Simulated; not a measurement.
**GaPNH (singlet): correlated methods under varied settings at distance Ga1–P2 = 9.539 Å**

Aim: run GaPNH (singlet) at one geometry under a spread of methods and options, and see what each costs and gives.

The runs use an electronic-structure code, Gaussian basis; the settings change from run to run.

23 further runs of the same task are left out: 2 for a known fault of the program, 19 that didn't finish, 2 set aside as unsound or not needed.

## (1) What is computed

The geometry derives from a PBE0/def2-TZVP stationary point (not a proven minimum). One bond is set to the value named and the two fragments are kept rigid. No spin-orbit coupling is included. The filled d shell of Ga may be among the frozen orbitals whatever the setting's name suggests; the logs give the count.

4 atoms, charge 0, spin multiplicity 1.

Atoms are counted from 1 here; the program's logs count them from 0.

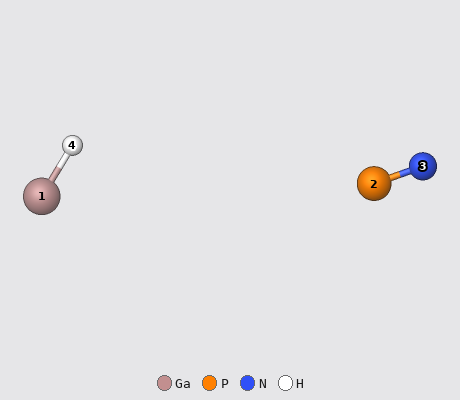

The geometry (gallium pink, phosphorus orange, nitrogen blue, hydrogen white); atoms are numbered from 1 in the order of the file.

## (2) HF/cc-pVDZ

Contents of in.yaml:

```yaml
crystal:
  periodic: [false, false, false]
  atoms:
    - {symbol: Ga, position_ang: [0.000034, -0.165931, 5.376668]}
    - {symbol: P, position_ang: [-0.000026, -0.702212, -4.147246]}
    - {symbol: N, position_ang: [0.000011, -0.341392, -5.586570]}
    - {symbol: H, position_ang: [-0.000018, 1.209534, 4.357148]}
basis:
  gaussian: {orbitals: cc-pVDZ}
magnetization: {spin_polarized: false}
hamiltonian: {xc: hf}
scf: {lower_state_search: light}
output: {orbitals: {seedname: orbitals}}
```

Run with:

```console
$ dft run in.yaml --threads 1 --pin off --events-out ev --progress --plain --max-ram 2393MiB
```

Log:

```text
Functional definition: HF
  name "HF"
  cite "Fock, Z. Phys. 61, 126 (1930) doi:10.1007/BF01340294"
  parent pbe
  exchange = exact_x
  correlation = 0
696 factors; integrals over basis functions are off by at most 1.1e-3 eV
mean field evaluation 1: about -63097.3320 eV, gradient 3.5e1 eV
mean field evaluation 2: about -63097.3892 eV, gradient 3.5e1 eV
mean field evaluation 4: about -63100.7143 eV, gradient 2.5e0 eV
mean field evaluation 8: about -63100.7578 eV, gradient 5.2e-4 eV
mean field -63100.75778707 eV, -2318.9100774451 hartree, gradient 1.7e-5 eV, S^2 0.000000; 0 other end points of the search recorded, 0 dependent functions left out
reference -63100.75778707 eV, -2318.9100774451 hartree; 27, 27 occupied and 37, 37 virtual orbitals, 696 factors
Total energy: -63100.75778707 eV, -2318.9100774451 hartree
```

It took 0.48 s on 1 thread of Intel Xeon 6975P-C, shared host.

## (3) CCSD(T) on UHF/6-31G*

Edit in.yaml of step 2 so:

```diff
@@ -8,6 +8,5 @@
 basis:
-  gaussian: {orbitals: cc-pVDZ}
-magnetization: {spin_polarized: false}
-hamiltonian: {xc: hf}
-scf: {lower_state_search: light}
-output: {orbitals: {seedname: orbitals}}
+  gaussian: {orbitals: "6-31G*"}
+magnetization: {spin_polarized: true, initial_magnetization: 0}
+correlation: {method: ccsd_t, electrons: outside_noble_gas}
+scf: {lower_state_search: off}
```

Launched as before.

Log, cut to the lines that bear on the results:

```text
Functional definition: HF
  name "HF"
  cite "Fock, Z. Phys. 61, 126 (1930) doi:10.1007/BF01340294"
  parent pbe
[...]
647 factors; integrals over basis functions are off by at most 7.5e-4 eV
[...]
mean field -63093.44964640 eV, -2318.6415082290 hartree, gradient 7.4e-6 eV, S^2 0.000000; 0 other end points of the search recorded, 0 dependent functions left out
20 core orbitals not correlated: weight in the atoms' cores, before any rotation towards them, 0.999 or more for the frozen orbitals, at most 0.000 for the correlated occupied ones
reference -63093.44964640 eV, -2318.6415082290 hartree; 7, 7 occupied and 44, 44 virtual orbitals, 647 factors
second order -9.00671860 eV of doubles, -0.00000000 eV of singles
cycle   1  -8.86051223 eV  change    1.5e-1 eV  update   1.3e-1
[...]
cycle   9  -9.56355170 eV  change    1.4e-5 eV  update   1.6e-5
perturbative correction -0.43799642 eV, -0.0160960714 hartree
Total energy: -63103.45119452 eV, -2319.0090583432 hartree
Checks for a lower state left out: stability, starts, cluster_reference, orbital_swaps, neighbouring_geometries, increment
```

Wall time 1.9 s (1 thread of Intel Xeon 6975P-C, shared host).

From the report: ⟨S²⟩ of the determinant 0.000 (pure singlet: 0.00); correlation -10.0015 eV; T1 0.017; largest double amplitude 0.13.

## (4) CCSD(T)/cc-pVDZ

Edit in.yaml of step 3 so:

```diff
@@ -8,5 +8,7 @@
 basis:
-  gaussian: {orbitals: "6-31G*"}
-magnetization: {spin_polarized: true, initial_magnetization: 0}
+  gaussian: {orbitals: cc-pVDZ}
+magnetization: {spin_polarized: false}
+hamiltonian: {xc: {name: B3LYP}}
 correlation: {method: ccsd_t, electrons: outside_noble_gas}
 scf: {lower_state_search: off}
+output: {forces: true}
```

The command is unchanged.

Log, cut to the lines that bear on the results:

```text
Functional definition: B3LYP
  name "B3LYP"
  cite "Stephens, Devlin, Chabalowski & Frisch, J. Phys. Chem. 98, 11623 (1994) doi:10.1021/j100096a001"
  cite "Becke, Phys. Rev. A 38, 3098 (1988) doi:10.1103/PhysRevA.38.3098"
  cite "Lee, Yang & Parr, Phys. Rev. B 37, 785 (1988) doi:10.1103/PhysRevB.37.785"
  cite "Vosko, Wilk & Nusair, Can. J. Phys. 58, 1200 (1980) doi:10.1139/p80-159"
[...]
696 factors; integrals over basis functions are off by at most 1.1e-3 eV
[...]
mean field -63171.78733506 eV, -2321.5203651880 hartree, gradient 1.0e-6 eV, S^2 0.000000; 0 other end points of the search recorded, 0 dependent functions left out
20 core orbitals not correlated: weight in the atoms' cores, before any rotation towards them, 0.999 or more for the frozen orbitals, at most 0.000 for the correlated occupied ones
reference -63100.12350786 eV, -2318.8867681139 hartree; 7, 7 occupied and 37, 37 virtual orbitals, 696 factors
second order -9.78213417 eV of doubles, -0.31105496 eV of singles
cycle   1  -9.39357435 eV  change    6.9e-1 eV  update   1.4e-1
[...]
cycle  11  -10.18580698 eV  change   -4.1e-6 eV  update   1.5e-6
perturbative correction -0.50140436 eV, -0.0184262704 hartree
[...]
Total energy: -63110.81071920 eV, -2319.2795158866 hartree
Atom 0 at     0.000034    -0.165931     5.376668 Å, force    -0.000007     0.177714    -0.128830 eV/Å
Atom 1 at    -0.000026    -0.702212    -4.147246 Å, force    -0.000066    -0.645976     2.582751 eV/Å
Atom 2 at     0.000011    -0.341392    -5.586570 Å, force     0.000066     0.646586    -2.582791 eV/Å
Atom 3 at    -0.000018     1.209534     4.357148 Å, force     0.000007    -0.178324     0.128870 eV/Å
Dipole moment:    -0.000010    -0.175941     0.525744 e Å
Checks for a lower state left out: starts, cluster_reference, orbital_swaps, neighbouring_geometries, increment
```

Run time: 2.9 s. Hardware: 1 thread of Intel Xeon 6975P-C, shared host.

From the report: correlation -10.6872 eV; T1 0.013; largest double amplitude 0.13. The orbitals are Kohn-Sham ones, so correlation energy and T1 don't compare with those on Hartree-Fock orbitals.

## (5) CCSDT(Q) on RHF/6-31G

Edit in.yaml of step 4 so:

```diff
@@ -8,7 +8,5 @@
 basis:
-  gaussian: {orbitals: cc-pVDZ}
+  gaussian: {orbitals: 6-31G}
 magnetization: {spin_polarized: false}
-hamiltonian: {xc: {name: B3LYP}}
-correlation: {method: ccsd_t, electrons: outside_noble_gas}
-scf: {lower_state_search: off}
+correlation: {method: ccsdt_q, electrons: outside_noble_gas}
 output: {forces: true}
```

The command is unchanged.

Log, cut to the lines that bear on the results:

```text
Functional definition: HF
  name "HF"
  cite "Fock, Z. Phys. 61, 126 (1930) doi:10.1007/BF01340294"
  parent pbe
[...]
921 factors; integrals over basis functions are off by at most 6.2e-8 eV
[...]
mean field -63089.79435465 eV, -2318.5071787350 hartree, gradient 6.8e-6 eV, S^2 0.000000; 0 other end points of the search recorded, 0 dependent functions left out; unrestricted orbitals would lower it
20 core orbitals not correlated, not the lowest: weight in the atoms' cores, before any rotation towards them, 0.997 or more for the frozen orbitals, at most 0.001 for the correlated occupied ones
reference -63089.79435465 eV, -2318.5071787350 hartree; 7, 7 occupied and 26, 26 virtual orbitals, 921 factors
second order -6.74307909 eV of doubles, -0.00000000 eV of singles
cycle   1  -6.10003454 eV  change    6.4e-1 eV  update   1.4e-1
[...]
cycle  15  -6.98213068 eV  change   -1.4e-8 eV  update   2.5e-7
perturbative correction -0.07697396 eV, -0.0028287410 hartree
[...]
Total energy: -63096.85345930 eV, -2318.7665960458 hartree
Atom 0 at     0.000034    -0.165931     5.376668 Å, force     0.000006    -0.158317     0.119835 eV/Å
Atom 1 at    -0.000026    -0.702212    -4.147246 Å, force    -0.000155    -1.511701     6.034348 eV/Å
Atom 2 at     0.000011    -0.341392    -5.586570 Å, force     0.000155     1.512189    -6.034383 eV/Å
Atom 3 at    -0.000018     1.209534     4.357148 Å, force    -0.000006     0.157829    -0.119801 eV/Å
Dipole moment:    -0.000011    -0.146472     0.496656 e Å
```

Run time: 60 s. Hardware: 1 thread of Intel Xeon 6975P-C, shared host; peak memory 0.58 GiB.

From the report: correlation -7.0591 eV; T1 0.014; largest double amplitude 0.15.

## (6) All runs side by side

```csv
level,correlated,functions,energy (eV),time
HF/cc-pVDZ,,64,-63100.7578,0.48 s
CCSD(T) on UHF/6-31G*,outside noble gas,71,-63103.4512,1.9 s
CCSD(T)/cc-pVDZ (on B3LYP orbitals),outside noble gas,64,-63110.8107,2.9 s
CCSDT(Q) on RHF/6-31G,outside noble gas,53,-63096.8535,60 s
```

## (7) Outcome

| quantity | value |
| --- | --- |
| runs | 4 |
| quickest | HF/cc-pVDZ, 0.48 s |
| slowest | CCSDT(Q) on RHF/6-31G, 60 s |

Total energies in different bases, with other cores or another treatment of relativity can't be set against each other. CCSDT(Q) on RHF/6-31G took 125 times as long as HF/cc-pVDZ; the jobs differ in more than the method.
